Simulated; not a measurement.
# H_i (4-fold void) in MgH2 (P4_2/mnm), charge +1, part 2 of 2

Wanted: the geometry of H_i (4-fold void) at charge +1 in MgH2 (P4_2/mnm), and the states that it brings. We take a cell of 72 host atoms with 1 H put in.

Plane-wave PAW DFT, PBEsol; relaxation and single points of a defect supercell at fixed charge in a uniform background.

So far. Step 2 (Relaxing the atoms, PBEsol): Among the atoms that came to bonding distance: H16–H73 0.78 Å (from 1.79).

### Step 3. Single point on the relaxed structure

Level of this step: plane-wave PAW DFT, PBEsol; single point of a charged defect supercell on the structure relaxed with PBEsol.

This run also reports how far each state near the gap is spread.

qp1.point/input.yaml reads:

```yaml
crystal:
  checkpoint: "../qp1.relax_smeared.run"
  host: checkpoint
total_charge: 1
basis:
  ecutwfc: 420
  xc_grid: 2
hamiltonian:
  xc: pbesol
kpoints:
  mp_grid: { grid: [1, 1, 1] }
scf:
  occupations: { method: fermi_dirac, width: 0.01 }
  max_iter: 80
output:
  forces: true
  eigenvalues: true
  charged_corrections:
    epsilon: [4.16, 4.16, 4.21]
    static_epsilon: [11.89, 11.89, 8.5]
    defect_position: [0.25, 0.0, 0.75]
  eigenstates: { localisation: true }
  populations: true
  band_densities: [{ bands: [v1, v1] }, { bands: [c1, c1] }]
  write_density: true
  write_potential: true
  volumetric_format: npy
checkpoint:
  read: "../qp1.relax_smeared.run"
  write: "../qp1.point.run"
  compress: false
  write_wavefunctions: false
  write_every: 100000
```

Run with:

```bash
dft run input.yaml --threads 4 --pin off --max-ram 7536MiB --backend cpu --events-out ev --progress --plain --runs-dir out
```

Numbers of over 12 decimals in the logs are rounded to 6 here.

The program printed:

```text
[...]
crystal.checkpoint: the structure is that of <dir>, a `relax` run, at its step 17: its result, under pbesol at a charge of 1 e; 73 atoms read, 0 with a starting moment; crystal.structure_sha256 for this input is
[...]
Crystal: 73 atoms, lattice volume = 723.489 Å³
Basis set: ecut = 420 eV, 14111 PW (Γ), exchange–correlation on 120×120×128 points (8 copies of the dense FFT grid, shifted against one another)
Bands: 217, of which v1, the nominal top of the filled ones, is band 144 counted from 1 (143 counted from 0)
Symmetry: 1 space group operations
[...]
k-points: 1
[...]
SCF iter   1: F=—  HF=-46671.098782 eV  |F-HF|=—  |Δ(HF+E_count)|=         —  Δρ=1.50e-6  dr2=1.80e-8  ethr=1.97e-11  ⟨swp⟩=4.0  Hψ=511  notcnv=0
[...]
SCF iter   2: F=-46671.098782 eV  HF=-46671.098782 eV  |F-HF|=3.07e-9  |Δ(HF+E_count)|=   4.23e-9  Δρ=9.19e-7  dr2=7.19e-9  ethr=6.24e-12  ⟨swp⟩=6.0  Hψ=842  notcnv=0
SCF 1 converged in 2 iterations: F = -46671.098782 eV  dr2 = 7.19e-9
[...]
SCF converged after 2 iterations
Free energy (F): -46671.098782 eV
[...]
Internal energy: -46671.098782 eV  (E = F + TS)
E sigma→0 (E₀):  -46671.098782 eV
Fermi energy:    3.921243 eV
[...]
--- Forces (eV/Å), atoms counted from 1 ---
  atom   1  Mg    -0.00053206     0.00040167    -0.00012222
  atom   2  Mg     0.00049092     0.00048629     0.00016906
  [... 2 atoms left out ...]
  atom   5  H     -0.00032520     0.00024608    -0.00005152
  [... 7 atoms left out ...]
  atom  13  Mg    -0.00160863     0.00124384    -0.00024121
  atom  14  Mg     0.00045039     0.00044675    -0.00024844
  [... 1 atom left out ...]
  atom  16  H      0.00150231     0.00149092    -0.00006650
  atom  17  H     -0.00028389    -0.00005666     0.00003560
  [... 13 atoms left out ...]
  atom  31  Mg    -0.00022182    -0.00049734    -0.00014493
  [... 1 atom left out ...]
  atom  33  H      0.00058661     0.00027937     0.00042545
  [... 2 atoms left out ...]
  atom  36  H     -0.00070503     0.00007828     0.00007719
  [... 13 atoms left out ...]
  atom  50  Mg     0.00006500    -0.00011386    -0.00064820
  [... 22 atoms left out ...]
  atom  73  H     -0.00069576    -0.00090700     0.00013901
  max |Σ_I F_I| component: 3.95e-5 eV/Å
[...]
F Makov-Payne    = n/a  (the rows are of the electrons' constant alone; dft place-levels tells what screens the charge)
[...]
--- Band table (eV) ---
[...]
--- Löwdin populations: 73 sites ---
  site symbol       q [e]
     0     Mg      8.5570
     1     Mg      8.5622
  [... 2 atoms left out ...]
     4      H      1.6720
  [... 7 atoms left out ...]
    12     Mg      8.5653
    13     Mg      8.5622
  [... 1 atom left out ...]
    15      H      1.0093
    16      H      1.6720
  [... 13 atoms left out ...]
    30     Mg      8.5660
  [... 1 atom left out ...]
    32      H      1.6651
  [... 2 atoms left out ...]
    35      H      1.6745
  [... 13 atoms left out ...]
    49     Mg      8.5684
  [... 22 atoms left out ...]
    72      H      1.0086
  spilling = 0.006709 (of n_electrons = 288.000000)
--- Band densities, each state counted as filled ---
  window                                       electrons  max residual (eV)  cut levels
  bands: [v1, v1]                               2.000000             3.4e-9           0
  bands: [c1, c1]                               2.000000             3.2e-5           0
```

The job ended after 1.9 s (4 threads of Intel Xeon Platinum 8488C (Sapphire Rapids), shared host; peak memory 0.78 GiB).

States next to the filling edge at the first k-point, on the run's own zero (eigenstates.tsv). The participation number counts the atoms that a state is spread over, of 73; bands count from 0.

```csv
spin,band,energy (eV),occupation,participation,largest share on,share
both,138,1.626,2.00,20.5,H4,0.10
both,139,1.636,2.00,14.3,H27,0.15
both,140,1.676,2.00,17.4,H15,0.08
both,141,1.691,2.00,19.4,H34,0.10
both,142,1.708,2.00,17.7,H40,0.09
both,143,1.719,2.00,19.1,H63,0.07
both,144,6.120,0.00,24.1,H16,0.12
both,145,6.685,0.00,32.5,H72,0.08
both,146,6.797,0.00,40.2,H73,0.06
both,147,6.826,0.00,34.7,Mg38,0.08
both,148,6.957,0.00,52.4,H65,0.04
```

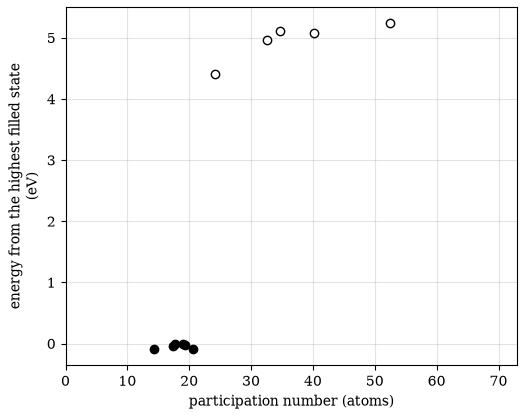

States next to the filling edge at the first k-point: energy against spread. Filled marks are occupied, open marks empty.

Under PBEsol at the zone centre alone, the highest filled state is spread over 19 of 73 atoms, and the lowest empty one, 4.40 eV above it, is spread over 24 of 73 atoms.

Valence electrons by atom (Löwdin), nearest atoms first, with the excess over far atoms of the same element, which can also hold differences between inequivalent host sites (the log counts sites from 0):

```csv
atom,distance from the centre (Å),electrons,excess
H73,1.41,1.009,-0.665
H17,1.73,1.672,-0.001
H33,1.74,1.665,-0.008
H36,1.81,1.674,0.001
H16,2.11,1.009,-0.664
Mg14,2.38,8.562,0.003
Mg31,2.39,8.566,0.007
Mg13,2.59,8.565,0.006
```

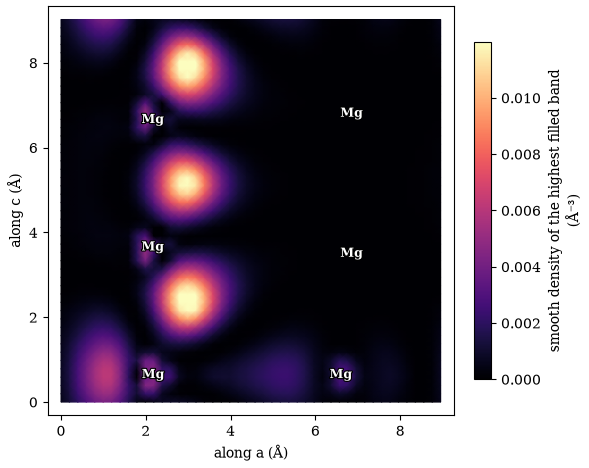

Smooth density of the highest filled band in the ac plane at fractional y = 0.000, through the centre, with atoms of Mg within 0.45 Å of it.

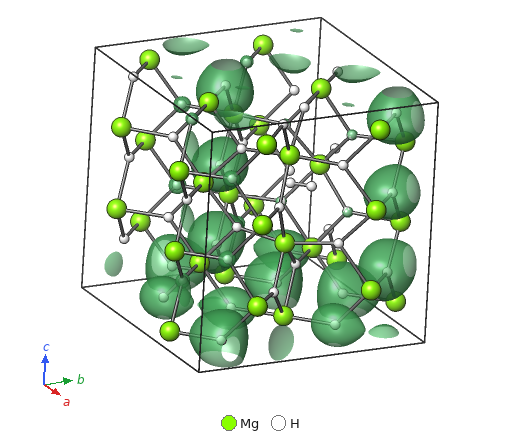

Surface of smooth density of the highest filled band = 0.0077 Å⁻³, which holds about 70 % of the integral of its size.

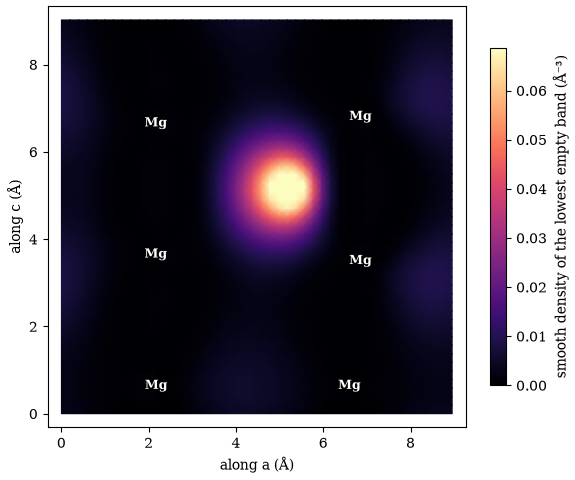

Smooth density of the lowest empty band in the ac plane at fractional y = 0.000, through the centre, with atoms of Mg within 0.45 Å of it.

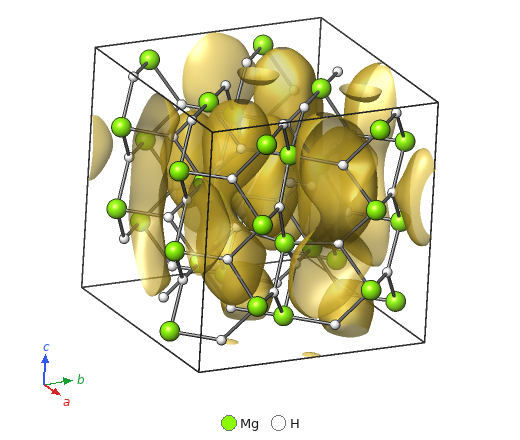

Surface of smooth density of the lowest empty band = 0.0036 Å⁻³, which holds about 70 % of the integral of its size.

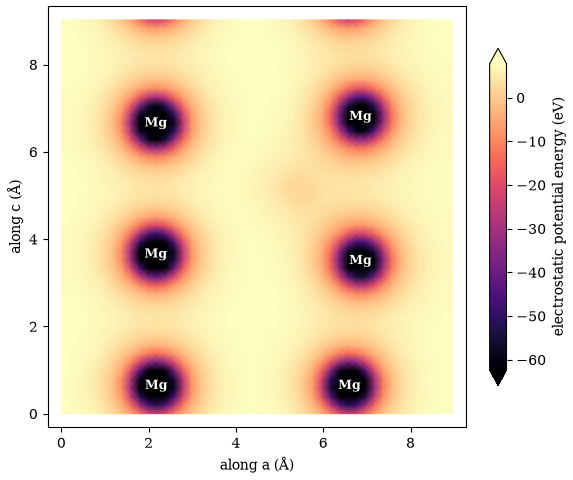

Electrostatic potential energy in the ac plane at fractional y = 0.000, through the centre, with atoms of Mg within 0.45 Å of it. With pseudopotentials it is smooth inside the atoms' cores, unlike the true potential.

From the caveats of place-levels on the PBEsol run of this state at the zone centre alone, each cut to its opening words:

- charge +1: it parts from the run at its places by a charge that spreads by about 2.2 Å along one vector (1.6 Å or more is wide), by the spins about the atoms, where the [...]
- charge +1: its only k-point is the zone centre, where a defect's energies can be off by tenths of an eV or more
- charge +1: its displacements don't fall off away from the defect: farther atoms stand 0.043 Å off the host's places

### Step 4. Results

| Property | Result |
| --- | --- |
| charge | +1 |
| total moment | none, the run has no spin polarisation |
| energy gained in the first finished relaxation of this state as set up | 2.56 eV, from the start as set up |
| largest displacement from the places given at the start | 1.41 Å |
| neighbours of H73 | H 0.78, Mg 2.23, Mg 2.34, Mg 2.34, H 2.45, H 2.45, H 2.46, H 2.46 Å |
| highest filled state at the first k-point | spread over 19 of 73 atoms |
| lowest empty state at the first k-point | 4.40 eV above it, spread over 24 of 73 atoms |

What this shows: At charge +1 the cell relaxes by 2.56 eV from its start (a figure that depends in part on that start) in its first finished relaxation; after the last one (PBEsol) atoms stand up to 1.41 Å from the places given at the start; at the first k-point the highest filled state is spread over 19 of 73 atoms and the lowest empty one lies 4.40 eV above it. place-levels (PBEsol) holds charge +1 at 0 μB. The energy fell by 2.557 eV from the randomly displaced start; against the sites as typed, H73 ends farthest off, by 1.41 Å, once the mean shift is taken out. H73 ends 1.41 Å from where it was put, so the defect's name tells the start alone. Against a neutral run at the same places, place-levels reads the difference in charge as wide (2.17 Å where it is widest against the cell, wide from 1.55 Å); the carrier so read can be that of either run. Keep in mind: sampling at the zone centre alone can move energies of charged and open-shell states by tenths of an eV or more in cells of this size; the images are only 9.0 Å apart; PBEsol makes the gap too small and tends to spread out bound carriers.

[Logs are printed without paths, hosts, clocks, repeated set-up lines and the standing remarks that a program may print on its own settings, such as how far it seeks lower states.]

[Hosts, paths, dates, database ids (printed as entryN), source tags and the programs' standing remarks are cut or masked in the printed files.]

[A defect's name tells the site on which it was built; relaxed atoms can leave that site.]

[For some hosts the program warned that the k-mesh of the response run may be too coarse for force constants and the static dielectric constant; such warnings are not shown here.]
